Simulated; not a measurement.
# I_F (0) in a 72-atom cell of MgF2 (P4_2/mnm)

Wanted: the geometry of I_F at charge 0 in MgF2 (P4_2/mnm), and the states that it brings. We take a cell of 72 host atoms with 1 F taken out and 1 I put in.

Calculated with an electronic-structure code; plane-wave PAW DFT, PBEsol; relaxation and single points of a defect supercell.

**1. Starting point**

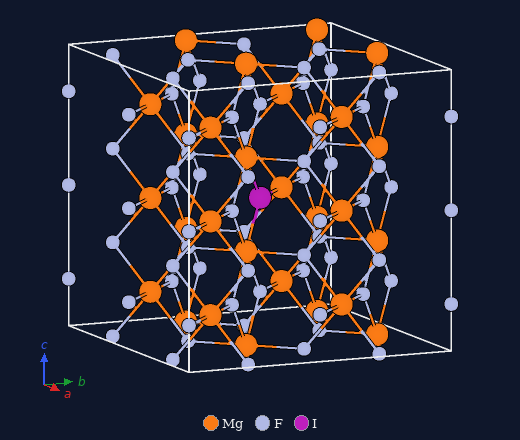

Start, viewed from a free direction; magnesium orange, fluorine light blue, iodine pink. Bonds to atoms that aren't drawn are left out. Some periodic images of atoms are drawn too.

The cell holds 72 atoms: 24 Mg, 47 F and 1 I. Cell: a = 9.279 Å, b = 9.279 Å, c = 9.191 Å, α = 90.0°, β = 90.0°, γ = 90.0°. It derives from MgF2 (space group P4_2/mnm). Nearest the centre at fractional (0.402, 0.598, 0.500): I28 at 0.00 Å, Mg25 at 1.99 Å, Mg62 at 2.00 Å, Mg68 at 2.00 Å, F48 at 2.58 Å, F29 at 2.82 Å, F15 at 2.82 Å, F35 at 2.82 Å.

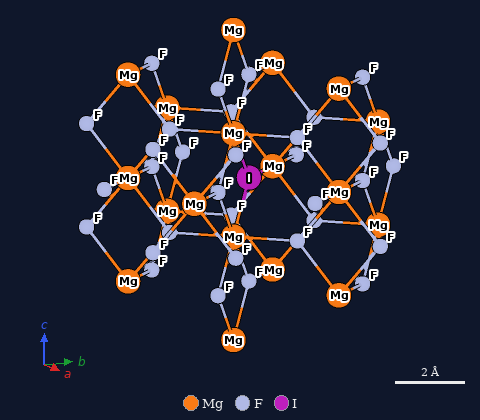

The atoms within 5 Å of the centre.

The host's dielectric constants go in as inputs: (2.03, 2.03, 2.06) for the electrons alone, (5.73, 5.73, 4.84) with the ions, from a response run on this crystal (DFPT, PBEsol) at that run's own cell.

The cell's shortest repeat is 9.2 Å.

**2. Relaxation, PBEsol**

Each atom starts 0.05 Å or so off its site in a random direction: a symmetric start keeps its symmetry, and would miss off-centre moves and Jahn–Teller distortions. Forces are taken at one point at (¼, ¼, ¼).

q0.relax/input.yaml reads:

```yaml
crystal:
  lattice:
    - [9.27873723, 0.0, 0.0]
    - [0.0, 9.27873723, 0.0]
    - [0.0, 0.0, 9.19092355]
  atoms:
    - { symbol: Mg, position: [0.25, 0.25, 0.16666667] }
    - { symbol: Mg, position: [0.0, 0.0, 0.0] }
    - { symbol: F, position: [0.34826869, 0.34826869, 0.0] }
    - { symbol: F, position: [0.40173131, 0.09826869, 0.16666667] }
    - { symbol: F, position: [0.15173131, 0.15173131, 0.0] }
    - { symbol: F, position: [0.09826869, 0.40173131, 0.16666667] }
    - { symbol: Mg, position: [0.25, 0.25, 0.5] }
    - { symbol: Mg, position: [0.0, 0.0, 0.33333333] }
    - { symbol: F, position: [0.34826869, 0.34826869, 0.33333333] }
    - { symbol: F, position: [0.40173131, 0.09826869, 0.5] }
    - { symbol: F, position: [0.15173131, 0.15173131, 0.33333333] }
    - { symbol: F, position: [0.09826869, 0.40173131, 0.5] }
    - { symbol: Mg, position: [0.25, 0.25, 0.83333333] }
    - { symbol: Mg, position: [0.0, 0.0, 0.66666667] }
    - { symbol: F, position: [0.34826869, 0.34826869, 0.66666667] }
    - { symbol: F, position: [0.40173131, 0.09826869, 0.83333333] }
    - { symbol: F, position: [0.15173131, 0.15173131, 0.66666667] }
    - { symbol: F, position: [0.09826869, 0.40173131, 0.83333333] }
    - { symbol: Mg, position: [0.25, 0.75, 0.16666667] }
    - { symbol: Mg, position: [0.0, 0.5, 0.0] }
    - { symbol: F, position: [0.34826869, 0.84826869, 0.0] }
    - { symbol: F, position: [0.40173131, 0.59826869, 0.16666667] }
    - { symbol: F, position: [0.15173131, 0.65173131, 0.0] }
    - { symbol: F, position: [0.09826869, 0.90173131, 0.16666667] }
    - { symbol: Mg, position: [0.25, 0.75, 0.5] }
    - { symbol: Mg, position: [0.0, 0.5, 0.33333333] }
    - { symbol: F, position: [0.34826869, 0.84826869, 0.33333333] }
    - { symbol: I, position: [0.40173131, 0.59826869, 0.5] }
    - { symbol: F, position: [0.15173131, 0.65173131, 0.33333333] }
    - { symbol: F, position: [0.09826869, 0.90173131, 0.5] }
    - { symbol: Mg, position: [0.25, 0.75, 0.83333333] }
    - { symbol: Mg, position: [0.0, 0.5, 0.66666667] }
    - { symbol: F, position: [0.34826869, 0.84826869, 0.66666667] }
    - { symbol: F, position: [0.40173131, 0.59826869, 0.83333333] }
    - { symbol: F, position: [0.15173131, 0.65173131, 0.66666667] }
    - { symbol: F, position: [0.09826869, 0.90173131, 0.83333333] }
    - { symbol: Mg, position: [0.75, 0.25, 0.16666667] }
    - { symbol: Mg, position: [0.5, 0.0, 0.0] }
    - { symbol: F, position: [0.84826869, 0.34826869, 0.0] }
    - { symbol: F, position: [0.90173131, 0.09826869, 0.16666667] }
    - { symbol: F, position: [0.65173131, 0.15173131, 0.0] }
    - { symbol: F, position: [0.59826869, 0.40173131, 0.16666667] }
    - { symbol: Mg, position: [0.75, 0.25, 0.5] }
    - { symbol: Mg, position: [0.5, 0.0, 0.33333333] }
    - { symbol: F, position: [0.84826869, 0.34826869, 0.33333333] }
    - { symbol: F, position: [0.90173131, 0.09826869, 0.5] }
    - { symbol: F, position: [0.65173131, 0.15173131, 0.33333333] }
    - { symbol: F, position: [0.59826869, 0.40173131, 0.5] }
    - { symbol: Mg, position: [0.75, 0.25, 0.83333333] }
    - { symbol: Mg, position: [0.5, 0.0, 0.66666667] }
    - { symbol: F, position: [0.84826869, 0.34826869, 0.66666667] }
    - { symbol: F, position: [0.90173131, 0.09826869, 0.83333333] }
    - { symbol: F, position: [0.65173131, 0.15173131, 0.66666667] }
    - { symbol: F, position: [0.59826869, 0.40173131, 0.83333333] }
    - { symbol: Mg, position: [0.75, 0.75, 0.16666667] }
    - { symbol: Mg, position: [0.5, 0.5, 0.0] }
    - { symbol: F, position: [0.84826869, 0.84826869, 0.0] }
    - { symbol: F, position: [0.90173131, 0.59826869, 0.16666667] }
    - { symbol: F, position: [0.65173131, 0.65173131, 0.0] }
    - { symbol: F, position: [0.59826869, 0.90173131, 0.16666667] }
    - { symbol: Mg, position: [0.75, 0.75, 0.5] }
    - { symbol: Mg, position: [0.5, 0.5, 0.33333333] }
    - { symbol: F, position: [0.84826869, 0.84826869, 0.33333333] }
    - { symbol: F, position: [0.90173131, 0.59826869, 0.5] }
    - { symbol: F, position: [0.65173131, 0.65173131, 0.33333333] }
    - { symbol: F, position: [0.59826869, 0.90173131, 0.5] }
    - { symbol: Mg, position: [0.75, 0.75, 0.83333333] }
    - { symbol: Mg, position: [0.5, 0.5, 0.66666667] }
    - { symbol: F, position: [0.84826869, 0.84826869, 0.66666667] }
    - { symbol: F, position: [0.90173131, 0.59826869, 0.83333333] }
    - { symbol: F, position: [0.65173131, 0.65173131, 0.66666667] }
    - { symbol: F, position: [0.59826869, 0.90173131, 0.83333333] }
  host:
    repeats: [2, 2, 3]
    atoms:
      - { symbol: Mg, position: [0.5, 0.5, 0.5] }
      - { symbol: Mg, position: [0.0, 0.0, 0.0] }
      - { symbol: F, position: [0.69653738, 0.69653738, 0.0] }
      - { symbol: F, position: [0.80346262, 0.19653738, 0.5] }
      - { symbol: F, position: [0.30346262, 0.30346262, 0.0] }
      - { symbol: F, position: [0.19653738, 0.80346262, 0.5] }
basis:
  ecutwfc: 420
  xc_grid: 2
hamiltonian:
  xc: pbesol
  pseudopotentials: { kind: paw, paw: { folder: soft_1 }, xc_functional: pbe }
kpoints:
  mp_grid: { grid: [1, 1, 1], shift: [0.25, 0.25, 0.25] }
scf:
  occupations: { method: fixed }
  max_iter: 100
output:
  forces: true
  charged_corrections:
    epsilon: [2.03, 2.03, 2.06]
    static_epsilon: [5.73, 5.73, 4.84]
    defect_position: [0.401731, 0.598269, 0.5]
relax:
  f_tol: 0.02
  max_steps: 80
  random_displacement: { amplitude: 0.05, seed: 9944 }
checkpoint:
  write: "../q0.relax.run"
  compress: false
  write_wavefunctions: true
  write_every: 100000
```

Command:

```sh
dft run input.yaml --threads 4 --pin off --max-ram 7536MiB --backend cpu --events-out ev --progress --plain --runs-dir out
```

Numbers of over 12 decimals in the logs are rounded to 6 here.

Output:

```text
[... repeated set-up lines and file paths are left out, and long positions are rounded to six places ...]
Engine: dft, aarch64-unknown-linux-gnu
Pseudopotentials: kind: paw
Pseudopotential: Mg, paw, valence charge 10, recommended cutoff 420 eV (normal), soft_1/Mg.paw
Pseudopotential: F, paw, valence charge 7, recommended cutoff 420 eV (normal), soft_1/F.paw
Pseudopotential: I, paw, valence charge 17, recommended cutoff 420 eV (normal), soft_1/I.paw
Functional definition: PBEsol
  exchange = pbesol_x
  correlation = pbesol_c
Crystal: 72 atoms, lattice volume = 791.292 Å³
Basis set: ecut = 420 eV, 15483 PW (Γ), exchange–correlation on 128×128×128 points (8 copies of the dense FFT grid, shifted against one another)
Bands: 365, of which v1, the nominal top of the filled ones, is band 293 counted from 1 (292 counted from 0)
Symmetry: 1 space group operations
k-points: 1
Non-local potential: Mg, projectors of the file, l = 0: 3, l = 1: 2, l = 2: 1
Non-local potential: F, projectors of the file, l = 0: 2, l = 1: 2, l = 2: 1
Non-local potential: I, projectors of the file, l = 0: 2, l = 1: 2, l = 2: 2, l = 3: 1
PAW form: soft (Blöchl's): semilocal exchange-correlation on the pseudo side does not see the compensation charge
PAW frozen core: Mg, regenerated for the run's functional, and the local potential with it (the file was generated under x = pbe(κ = 0.804, μ = 0.219515), c = pbe(β = 0.066725))
PAW frozen core: F, regenerated for the run's functional, and the local potential with it (the file was generated under x = pbe(κ = 0.804, μ = 0.219515), c = pbe(β = 0.066725))
PAW frozen core: I, regenerated for the run's functional, and the local potential with it (the file was generated under x = pbe(κ = 0.804, μ = 0.219515), c = pbe(β = 0.066725))
PAW one-centre angular grid: Mg, 110 points (default); XC on 64 Gauss nodes
PAW one-centre angular grid: F, 110 points (default); XC on 64 Gauss nodes
PAW one-centre angular grid: I, 590 points (default); XC on 64 Gauss nodes
Initial density: superposition of atomic densities (chi_scale 0.1, normalization cell, long waves kept (reshape's long-wave potential 0.79 eV rms))
Initial wavefunctions: pseudopotential atomic-orbital guess
Functional: x = pbesol(κ = 0.804, μ = 0.123457), c = pbesol(β = 0.046)
SCF iter   1: F=—  HF=-91081.984230 eV  |F-HF|=—  |Δ(HF+E_count)|=         —  Δρ=1.22e-1  dr2=9.47e1  ethr=3.10e-3  ⟨swp⟩=6.0  Hψ=1102  notcnv=0  defer=68
preconditioner: auto → Resta (q_TF=auto, 2.595 Å⁻¹)  ε∞=3.1  [insulator: Δε(μ)=4.933 eV  Ē_g=17.934 eV  n_scr=250 (ndim 8)  ℏωp=25.9 eV  f_vac=0.004  ε∞_Penn≈3.1]
SCF iter   2: F=—  HF=-91053.535024 eV  |F-HF|=—  |Δ(HF+E_count)|=    2.84e1  Δρ=4.91e-2  dr2=1.98e1  ethr=3.10e-3  ⟨swp⟩=4.0  Hψ=701  notcnv=0  defer=66
SCF iter   3: F=—  HF=-91048.918887 eV  |F-HF|=—  |Δ(HF+E_count)|=    4.62e0  Δρ=1.93e-2  dr2=3.87e0  ethr=3.10e-3  ⟨swp⟩=3.0  Hψ=542  notcnv=0  defer=68
SCF iter   4: F=—  HF=-91047.846628 eV  |F-HF|=—  |Δ(HF+E_count)|=    1.07e0  Δρ=4.45e-3  dr2=1.88e-1  ethr=6.61e-4  ⟨swp⟩=3.0  Hψ=542  notcnv=0  defer=70
SCF iter   5: F=—  HF=-91047.864623 eV  |F-HF|=—  |Δ(HF+E_count)|=   1.80e-2  Δρ=1.87e-3  dr2=1.93e-2  ethr=3.21e-5  ⟨swp⟩=3.0  Hψ=664  notcnv=0  defer=70
SCF iter   6: F=—  HF=-91047.873083 eV  |F-HF|=—  |Δ(HF+E_count)|=   8.46e-3  Δρ=1.29e-3  dr2=7.40e-3  ethr=3.29e-6  ⟨swp⟩=3.0  Hψ=570  notcnv=0  defer=70
SCF iter   7: F=—  HF=-91047.873816 eV  |F-HF|=—  |Δ(HF+E_count)|=   7.33e-4  Δρ=1.79e-4  dr2=1.85e-4  ethr=1.26e-6  ⟨swp⟩=2.0  Hψ=491  notcnv=0  defer=70
SCF iter   8: F=—  HF=-91047.874084 eV  |F-HF|=—  |Δ(HF+E_count)|=   2.68e-4  Δρ=5.41e-5  dr2=1.58e-5  ethr=3.16e-8  ⟨swp⟩=2.0  Hψ=567  notcnv=0  defer=70
SCF iter   9: F=-91047.874092 eV  HF=-91047.874093 eV  |F-HF|=4.46e-7  |Δ(HF+E_count)|=   8.66e-6  Δρ=2.27e-5  dr2=2.53e-6  ethr=1.71e-9  ⟨swp⟩=4.0  Hψ=1165  notcnv=0
SCF 1 converged in 9 iterations: F = -91047.874092 eV  dr2 = 2.53e-6
  greatest PAW one-centre occupation: 1.001 electrons in one spin orbital (limit 2), on the Mg atom at site 24 (counted from 0), in its partial waves of l = 1
relax step   1: F+E_penalty+E_count = -91047.87409221 eV  Δ(F+E_penalty+E_count) = +0.000e0 eV  max|allowed force component| = 1.177e1 eV/Å  Δτ_max = 0.0000 Å  (9 SCF iters, dr2 threshold 1.00e-5 eV, accepted)
[... the SCF cycles and remarks between the steps are left out from here to the last step ...]
relax step   2: F+E_penalty+E_count = -91053.51238602 eV  Δ(F+E_penalty+E_count) = -5.638e0 eV  max|allowed force component| = 5.701e0 eV/Å  Δτ_max = 0.1944 Å  (5 SCF iters, dr2 threshold 1.00e-4 eV, accepted)
relax step   3: F+E_penalty+E_count = -91056.77902330 eV  Δ(F+E_penalty+E_count) = -3.267e0 eV  max|allowed force component| = 2.635e0 eV/Å  Δτ_max = 0.2000 Å  (6 SCF iters, dr2 threshold 1.00e-4 eV, accepted)
relax step   4: F+E_penalty+E_count = -91057.76277240 eV  Δ(F+E_penalty+E_count) = -9.837e-1 eV  max|allowed force component| = 2.231e-1 eV/Å  Δτ_max = 0.2000 Å  (6 SCF iters, dr2 threshold 1.00e-4 eV, accepted)
relax step   5: F+E_penalty+E_count = -91057.82690701 eV  Δ(F+E_penalty+E_count) = -6.413e-2 eV  max|allowed force component| = 7.936e-2 eV/Å  Δτ_max = 0.2000 Å  (7 SCF iters, dr2 threshold 3.11e-6 eV, accepted)
relax step   6: F+E_penalty+E_count = -91057.83824505 eV  Δ(F+E_penalty+E_count) = -1.134e-2 eV  max|allowed force component| = 3.073e-2 eV/Å  Δτ_max = 0.0819 Å  (8 SCF iters, accepted)
SCF iter   1: F=—  HF=-91057.839125 eV  |F-HF|=—  |Δ(HF+E_count)|=         —  Δρ=1.26e-3  dr2=6.89e-3  ethr=1.52e-5  ⟨swp⟩=6.0  Hψ=775  notcnv=0  defer=70
SCF iter   2: F=—  HF=-91057.837782 eV  |F-HF|=—  |Δ(HF+E_count)|=   1.34e-3  Δρ=6.10e-4  dr2=1.42e-3  ethr=1.18e-6  ⟨swp⟩=2.0  Hψ=660  notcnv=0  defer=70
SCF iter   3: F=—  HF=-91057.837627 eV  |F-HF|=—  |Δ(HF+E_count)|=   1.55e-4  Δρ=1.11e-4  dr2=4.99e-5  ethr=2.42e-7  ⟨swp⟩=2.0  Hψ=587  notcnv=0  defer=70
SCF iter   4: F=—  HF=-91057.839311 eV  |F-HF|=—  |Δ(HF+E_count)|=   1.68e-3  Δρ=5.82e-5  dr2=1.41e-5  ethr=8.52e-9  ⟨swp⟩=2.0  Hψ=587  notcnv=0  defer=70
SCF iter   5: F=—  HF=-91057.839308 eV  |F-HF|=—  |Δ(HF+E_count)|=   3.38e-6  Δρ=1.10e-5  dr2=5.68e-7  ethr=2.40e-9  ⟨swp⟩=2.0  Hψ=489  notcnv=0  defer=70
SCF iter   6: F=-91057.839308 eV  HF=-91057.839308 eV  |F-HF|=5.46e-9  |Δ(HF+E_count)|=   3.30e-7  Δρ=2.90e-6  dr2=4.62e-8  ethr=1.71e-11  ⟨swp⟩=4.0  Hψ=1224  notcnv=0
SCF 7 converged in 6 iterations: F = -91057.839308 eV  dr2 = 4.62e-8
relax step   7: F+E_penalty+E_count = -91057.83930814 eV  Δ(F+E_penalty+E_count) = -1.063e-3 eV  max|allowed force component| = 5.976e-3 eV/Å  Δτ_max = 0.0159 Å  (6 SCF iters, accepted)
NSCF: frozen V_eff on 1 k-points
the band table was solved once a step of the walk had ended and its energy, with any forces and stress, was formed, with the checks that follow a solve (1544 applications of the Hamiltonian). They found nothing against the state; [...]
SCF converged after 6 iterations
Free energy (F): -91057.839308 eV
Harris-Foulkes:  -91057.839308 eV  (|F-HF|=5.46e-9)
Internal energy: -91057.839308 eV  (E = F + TS)
E sigma→0 (E₀):  -91057.839308 eV
Fermi energy:    4.902364 eV
--- Per-component energies (eV) ---
  E_band       = -9979.392434
  E_kinetic    = 11228.997763
  E_local      = -66864.967686  (includes V_loc(G=0)·N_el)
  E_nonlocal   = 8924.273853
  E_hartree    = 23544.443914
  E_xc         = -4345.850056
  E_vxc        = -5586.359315  (∫ρ·V_xc dr)
  E_paw        = -20982.472985  (= ΣΔE_a)
  E_vpaw       = -4770.262300  (= ΣTr[D̂ρ^β])
  E_aug_tail   = 0.026484  (compensation charges beyond the density's cutoff)
  E_ewald      = -42566.110232
  E_core_change = 3.819637  (= ΣΔE_core)
  E_smearing   = -0.000000  (= −TS)
  E_closure    = -0.000000  (closes the sum)
  Σ components = -91057.839308   (vs F -91057.839308, Δ=0.00e0)
--- Forces (eV/Å), atoms counted from 1 ---
  atom   1  Mg    -0.00095460    -0.00082486    -0.00061108
  atom   2  Mg     0.00099793     0.00274087    -0.00009138
  [... 12 atoms left out ...]
  atom  15  F     -0.00054557     0.00236795    -0.00116254
  [... 9 atoms left out ...]
  atom  25  Mg     0.00052903    -0.00267031    -0.00006106
  [... 2 atoms left out ...]
  atom  28  I      0.00460802    -0.00064047     0.00013336
  atom  29  F      0.00231163     0.00009825    -0.00044532
  [... 3 atoms left out ...]
  atom  33  F     -0.00070528     0.00164663     0.00182731
  [... 1 atom left out ...]
  atom  35  F      0.00224380    -0.00000139     0.00036877
  [... 12 atoms left out ...]
  atom  48  F     -0.00262874     0.00362164     0.00018485
  [... 13 atoms left out ...]
  atom  62  Mg     0.00156347    -0.00038307    -0.00042237
  [... 5 atoms left out ...]
  atom  68  Mg     0.00142511    -0.00049520     0.00063277
  [... 2 atoms left out ...]
  atom  71  F      0.00206117    -0.00159155     0.00099996
  [... 1 atom left out ...]
  max |Σ_I F_I| component: 9.43e-5 eV/Å
--- Band table (eV) ---
  k-point 0: bands = ["-68.0849", "-67.9933", "-67.9930", "-67.9900", [... 357 left out ...] "18.2048", "18.2542", "18.2776", "18.3217"]
--- Relaxed structure (7 steps of the walk, 7 accepted, 0 SCFs on fresh bases) ---
  F+E_penalty+E_count = -91057.83930814 eV   max|allowed force component| = 5.976e-3 eV/Å
  atoms:
    - { symbol: Mg, position: [0.250152, 0.246540, 0.165972] }
    - { symbol: Mg, position: [0.000227, -0.003171, 0.000493] }
    [... 12 atoms left out ...]
    - { symbol: F, position: [0.353563, 0.341031, 0.670545] }
    [... 9 atoms left out ...]
    - { symbol: Mg, position: [0.196349, 0.773710, 0.500509] }
    [... 2 atoms left out ...]
    - { symbol: I, position: [0.433200, 0.653900, 0.500478] }
    - { symbol: F, position: [0.137245, 0.660488, 0.329614] }
    [... 3 atoms left out ...]
    - { symbol: F, position: [0.316951, 0.880581, 0.674548] }
    [... 1 atom left out ...]
    - { symbol: F, position: [0.137224, 0.660497, 0.671391] }
    [... 12 atoms left out ...]
    - { symbol: F, position: [0.599117, 0.383081, 0.500491] }
    [... 13 atoms left out ...]
    - { symbol: Mg, position: [0.522767, 0.469557, 0.315848] }
    [... 5 atoms left out ...]
    - { symbol: Mg, position: [0.522742, 0.469560, 0.685132] }
    [... 2 atoms left out ...]
    - { symbol: F, position: [0.683550, 0.622926, 0.679421] }
    [... 1 atom left out ...]
```

The job ended after 85 s (4 threads of Arm Neoverse V2, shared host; peak memory 1.8 GiB; 5.3 min of CPU time).

The steps of the relaxation:

```
step  energy less that of the first step (eV)  largest force component (eV/Å)
   1                                   0.0000                         11.7709
   2                                  -5.6383                          5.7014
   3                                  -8.9049                          2.6349
   4                                  -9.8887                          0.2231
   5                                  -9.9528                          0.0794
   6                                  -9.9642                          0.0307
   7                                  -9.9652                          0.0060
```

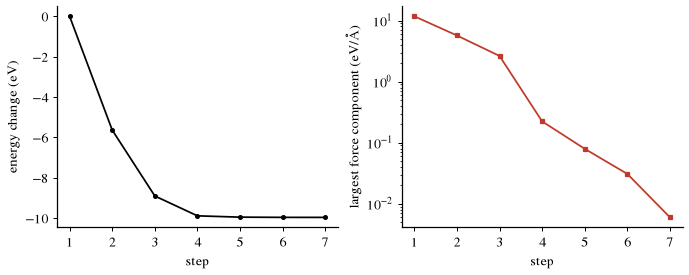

Energy and largest force along the relaxation.

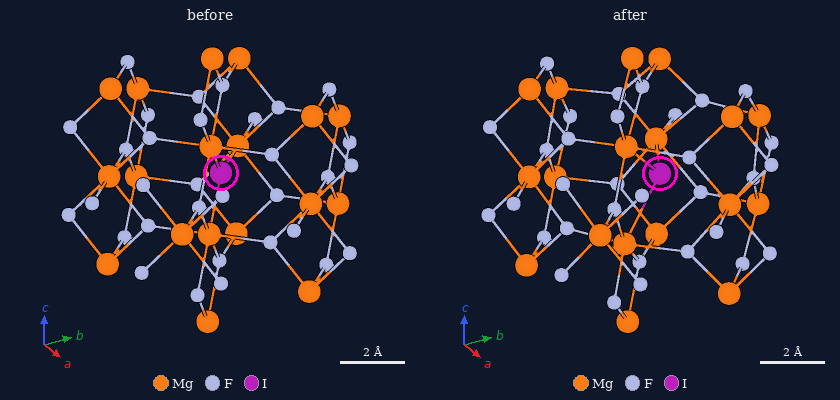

Before and after: the atoms that start within 5 Å of the centre. I28, which moves most, is ringed if it is among them.

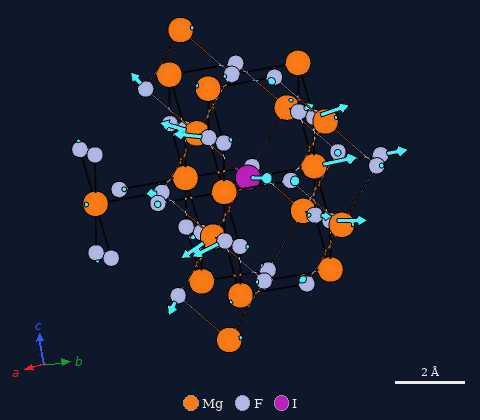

Displacements in the relaxation from the typed sites near the centre, exaggerated, the mean shift taken out; the longest in the cell stands for 0.60 Å.

The atoms that moved most (Å, from the sites as typed, ahead of the random displacement, the mean shift of all atoms taken out):

```
atom      dx      dy      dz  length
 I28   0.294   0.519   0.000   0.597
Mg25  -0.496   0.223   0.000   0.544
 F27  -0.289   0.303  -0.068   0.424
 F33  -0.289   0.303   0.068   0.424
 F65   0.297  -0.264  -0.113   0.413
 F71   0.297  -0.264   0.113   0.413
Mg62   0.213  -0.279  -0.165   0.388
Mg68   0.213  -0.279   0.165   0.388
```

The largest force component ends at 0.0060 eV/Å, within the tolerance of 0.02 eV/Å. The energy fell by 9.97 eV, counted from the randomly displaced start.

Neighbours of I28 at the end:

```
atom  distance (Å)
Mg25         2.463
Mg62         2.549
Mg68         2.549
 F33         2.854
 F27         2.854
 F71         2.861
 F65         2.861
 F66         2.938
 F48         2.947
```

(Part 1 of 2 ends here.)

[Logs are printed without paths, hosts, clocks, repeated set-up lines and the standing remarks that a program may print on its own settings, such as how far it seeks lower states.]

[Hosts, paths, dates, database ids (printed as entryN), source tags and the programs' standing remarks are cut or masked in the printed files.]

[A defect's name tells the site on which it was built; relaxed atoms can leave that site.]

[For some hosts the program warned that the k-mesh of the response run may be too coarse for force constants and the static dielectric constant; such warnings are not shown here.]
